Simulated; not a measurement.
# CH3Cl2F2MoN: inputs that go wrong

Aim: try 3 inputs for CH3Cl2F2MoN as typed, read how each ends, and find what has to change.

The runs use an electronic-structure code, Gaussian basis; the settings change from run to run.

## 1. The molecule

An earlier PBE0-D4 in a triple-zeta def2 set relaxation fixed the geometry. Mo takes a core potential in def2 sets; no spin-orbit term is included.

SMILES `C[N]=[Mo]([F])([F])([Cl])[Cl]`, 10 atoms, charge 0, spin multiplicity 1.

Atoms are counted from 1 here; the program's logs count them from 0.

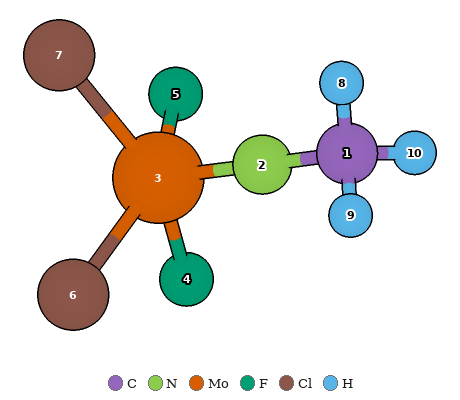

The structure; carbon purple, nitrogen green, molybdenum orange, fluorine teal, chlorine brown, hydrogen blue; atoms are numbered from 1 in the order of the file.

## 2. Input 1

Contents of in.yaml:

```yaml
crystal:
  periodic: [false, false, false]
  atoms:
    - {symbol: C, position_ang: [0.418794, -1.932952, 0.049125]}
    - {symbol: N, position_ang: [0.038758, -0.403609, -0.068970]}
    - {symbol: Mo, position_ang: [-0.360086, 1.423323, -0.128757]}
    - {symbol: F, position_ang: [-2.400745, 1.517046, -0.527927]}
    - {symbol: F, position_ang: [-0.146062, 1.956570, -2.129325]}
    - {symbol: Cl, position_ang: [-0.963518, 1.898427, 2.316692]}
    - {symbol: Cl, position_ang: [1.950621, 2.466945, 0.247452]}
    - {symbol: H, position_ang: [1.637225, -2.052786, 0.001556]}
    - {symbol: H, position_ang: [0.007357, -2.371806, 1.116483]}
    - {symbol: H, position_ang: [-0.089385, -2.558503, -0.872857]}
basis:
  gaussian: {orbitals: x2c-TZVPPall, fitting: {mean_field: cc-pVTZ-jkfit}}
total_charge: 1
magnetization: {spin_polarized: true, initial_magnetization: 1}
hamiltonian: {xc: {name: r2SCAN}, dispersion: d4}
output: {forces: true}
```

Launch:

```console
$ dft run in.yaml --threads 4 --pin off --events-out ev --progress --plain --max-ram 11315MiB
```

Log:

```text
Functional definition: r2SCAN
  name "r2SCAN"
  cite "Furness, Kaplan, Ning, Perdew & Sun, J. Phys. Chem. Lett. 11, 8208 (2020) doi:10.1021/acs.jpclett.0c02405"
  cite "Furness, Kaplan, Ning, Perdew & Sun, J. Phys. Chem. Lett. 11, 9248 (2020) doi:10.1021/acs.jpclett.0c03077"
  parent r2scan
  parameter k0 = 0.174
  parameter k1 = 0.065
  parameter a1 = 4.9479
  exchange = r2scan_x(k0 = k0, k1 = k1, a1 = a1)
  correlation = r2scan_c
Error: <dir> the basis set cc-pVTZ-JKFIT has no functions for Mo
```

It took 0.3 s on 4 threads of Arm Neoverse V2, shared host.

**Diagnosis.** The program refused the input. The fitting set named has no entry for an element of this molecule. Cure: leave the fitting key out, or name a set that covers all elements and suits the basis. The input also asks for charge 1 and multiplicity 2, not those of the species named; set them back first. Its coordinates are also moved off the relaxed structure.

## 3. Input 2

Contents of in.yaml:

```yaml
crystal:
  periodic: [false, false, false]
  atoms:
    - {symbol: C, position_ang: [0.135424, -1.716114, -0.168537]}
    - {symbol: N, position_ang: [0.012821, -0.353610, -0.105887]}
    - {symbol: Mo, position_ang: [-0.341447, 1.506749, -0.177970]}
    - {symbol: F, position_ang: [-2.149832, 1.494354, -0.569745]}
    - {symbol: F, position_ang: [-0.288675, 1.631979, -1.696948]}
    - {symbol: Cl, position_ang: [-0.825271, 1.583192, 2.300892]}
    - {symbol: Cl, position_ang: [1.734210, 2.425772, -0.041096]}
    - {symbol: H, position_ang: [1.499741, -1.851027, 0.257618]}
    - {symbol: H, position_ang: [0.226052, -2.083753, 0.897854]}
    - {symbol: H, position_ang: [0.085371, -2.411449, -0.834571]}
basis:
  gaussian: {orbitals: def2-TZVP}
hamiltonian: {xc: {name: B3LYP}}
relax: {f_tol: 0.001, max_steps: 2}
output: {forces: true}
```

The command is unchanged.

Log:

```text
Functional definition: B3LYP
  name "B3LYP"
  cite "Stephens, Devlin, Chabalowski & Frisch, J. Phys. Chem. 98, 11623 (1994) doi:10.1021/j100096a001"
  cite "Becke, Phys. Rev. A 38, 3098 (1988) doi:10.1103/PhysRevA.38.3098"
  cite "Lee, Yang & Parr, Phys. Rev. B 37, 785 (1988) doi:10.1103/PhysRevB.37.785"
  cite "Vosko, Wilk & Nusair, Can. J. Phys. 58, 1200 (1980) doi:10.1139/p80-159"
  parameter a0 = 0.2
  parameter ax = 0.72
  parameter ac = 0.81
  exchange = (1 - a0 - ax)*slater_x + ax*b88_x + a0*exact_x
  correlation = (1 - ac)*vwn_rpa_c + ac*lyp_c
1676 factors; their error is unknown
mean field evaluation 1: about -34890.9238 eV, gradient 1.1e2 eV
mean field evaluation 2: about -34514.6814 eV, gradient 3.7e2 eV
mean field evaluation 4: about -34898.6825 eV, gradient 9.0e1 eV
mean field evaluation 8: about -34915.4478 eV, gradient 1.9e0 eV
mean field evaluation 16: about -34915.5851 eV, gradient 3.3e-2 eV
mean field -34915.58510121 eV, -1283.1240858359 hartree, gradient 2.8e-5 eV, S^2 0.000000; 0 other end points of the search recorded, 0 dependent functions left out
the calculation of the forces begins
reference -34915.58543912 eV, -1283.1240982539 hartree; 41, 41 occupied and 215, 215 virtual orbitals, 1676 factors
relax step   1: F+E_penalty+E_count = -34915.58510121 eV  Δ(F+E_penalty+E_count) = +0.000e0 eV  max|allowed force component| = 2.172e1 eV/Å  Δτ_max = 0.0000 Å  (41 SCF iters, accepted)
these checks for a lower state are left out or cut short: starts, cluster_reference, orbital_swaps, neighbouring_geometries, increment
1676 factors; their error is unknown
mean field evaluation 32: about -34920.8689 eV, gradient 3.3e-3 eV
mean field -34920.86893149 eV, -1283.3182630171 hartree, gradient 2.1e-5 eV, S^2 0.000000; 0 other end points of the search recorded, 0 dependent functions left out
the calculation of the forces begins
reference -34920.86926602 eV, -1283.3182753108 hartree; 41, 41 occupied and 215, 215 virtual orbitals, 1676 factors
relax step   2: F+E_penalty+E_count = -34920.86893149 eV  Δ(F+E_penalty+E_count) = -5.284e0 eV  max|allowed force component| = 5.181e0 eV/Å  Δτ_max = 0.1944 Å  (45 SCF iters, accepted)
Error: geometry relaxation did not converge after 2 steps: max|allowed force component| = 5.18e0 eV/Å (threshold 1.0e-3). Raise `relax.max_steps` over both its present limit and 2, loosen `relax.f_tol`, or start from a geometry closer to equilibrium. Where this run's directory can be resumed (`checkpoint.write`), a resume goes on for up to `relax.max_steps` more
```

Run time: 15 s. Hardware: 4 threads of Arm Neoverse V2, shared host; peak memory 0.91 GiB.

**Diagnosis.** It stopped unconverged. The relaxation is allowed too few steps for its threshold. The start was also shaken off the relaxed geometry, so there is far to go. Cure: raise relax.max_steps.

## 4. Input 3

Contents of in.yaml:

```yaml
crystal:
  periodic: [false, false, false]
  atoms:
    - {symbol: C, position_ang: [0.020698, -0.544294, 0.189920]}
    - {symbol: N, position_ang: [0.020698, -0.544294, -0.110080]}
    - {symbol: Mo, position_ang: [-0.260653, 1.285889, -0.233925]}
    - {symbol: F, position_ang: [-1.893898, 1.414689, -0.376468]}
    - {symbol: F, position_ang: [-0.167837, 1.715079, -1.894184]}
    - {symbol: Cl, position_ang: [-0.862819, 1.757479, 2.052502]}
    - {symbol: Cl, position_ang: [1.703627, 2.093865, 0.313205]}
    - {symbol: H, position_ang: [1.370969, -1.893672, 0.064926]}
    - {symbol: H, position_ang: [0.055825, -2.014992, 1.071715]}
    - {symbol: H, position_ang: [-0.036592, -2.325006, -0.732139]}
basis:
  gaussian: {orbitals: def2-mTZVPP, fitting: {mean_field: def2-universal-jkfit}}
total_charge: -1
magnetization: {spin_polarized: true, initial_magnetization: 1}
hamiltonian: {xc: {name: r2SCAN}, dispersion: rvv10, pseudopotentials: {relativity: scalar}}
scf: {lower_state_search: light}
```

Launched as before.

Log:

```text
Functional definition: r2SCAN+rVV10
  name "r2SCAN+rVV10"
  cite "Furness, Kaplan, Ning, Perdew & Sun, J. Phys. Chem. Lett. 11, 8208 (2020) doi:10.1021/acs.jpclett.0c02405"
  cite "Furness, Kaplan, Ning, Perdew & Sun, J. Phys. Chem. Lett. 11, 9248 (2020) doi:10.1021/acs.jpclett.0c03077"
  cite "Vydrov & Van Voorhis, J. Chem. Phys. 133, 244103 (2010) doi:10.1063/1.3521275"
  cite "Sabatini, Gorni & de Gironcoli, Phys. Rev. B 87, 041108(R) (2013) doi:10.1103/PhysRevB.87.041108"
  cite "Ning et al., Phys. Rev. B 106, 075422 (2022) doi:10.1103/PhysRevB.106.075422"
  parent "r2scan"
  parameter k0 = 0.174
  parameter k1 = 0.065
  parameter a1 = 4.9479
  exchange = r2scan_x(k0 = k0, k1 = k1, a1 = a1)
  correlation = r2scan_c + rvv10(11.95, 0.0093)
871 factors; integrals over basis functions are off by at most 1.6e0 eV
mean field evaluation 1: about -34468.8380 eV, gradient 7.6e1 eV
mean field evaluation 2: about -34164.6100 eV, gradient 2.2e2 eV
mean field evaluation 4: about -34468.2272 eV, gradient 5.4e1 eV
mean field evaluation 8: about -34486.2334 eV, gradient 3.0e1 eV
mean field evaluation 16: about -34494.9578 eV, gradient 2.2e-1 eV
mean field evaluation 32: about -34399.4761 eV, gradient 1.5e2 eV
mean field evaluation 64: about -34390.6806 eV, gradient 1.5e2 eV
mean field evaluation 96: about -34423.2264 eV, gradient 1.3e2 eV
mean field evaluation 128: about -34344.9272 eV, gradient 1.9e2 eV
mean field evaluation 160: about -34494.9636 eV, gradient 7.9e-1 eV
mean field evaluation 192: about -34494.8552 eV, gradient 9.7e-1 eV
Error: SIGTERM received: run cancelled behind 212 evaluations of the mean field
```

Wall time 91 s (4 threads of Arm Neoverse V2, shared host).

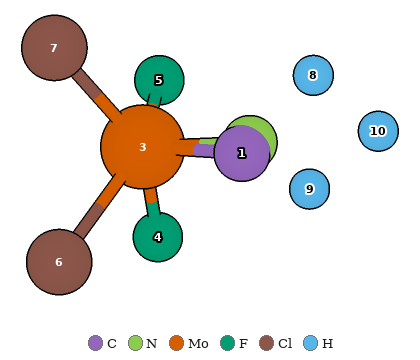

The geometry of this input.

**Diagnosis.** Time ran out. One atom was put on top of another. The shortest distance is 0.30 Å (C1–N2), against 1.09 Å in the relaxed molecule. It also asks for charge -1 and multiplicity 2, another species or state than the molecule above. Its coordinates are also moved off the relaxed structure (shortest distance 0.30 Å, against 1.09 Å), and have to be restored too. Cure: restore the atom's position, and set charge and spin to those of the species named.

## 5. Summary

| input | level | ended | cause | time |
| --- | --- | --- | --- | --- |
| 1 | r2SCAN/x2c-TZVPPall | refused | the fitting set named has no entry for an element of this molecule | 0.3 s |
| 2 | B3LYP/def2-TZVP | not converged | the relaxation is allowed too few steps for its threshold | 15 s |
| 3 | r2SCAN/def2-mTZVPP | timeout | one atom was put on top of another | 91 s |

1 refused, 1 not converged, 1 timeout. A refusal costs next to no computing time.
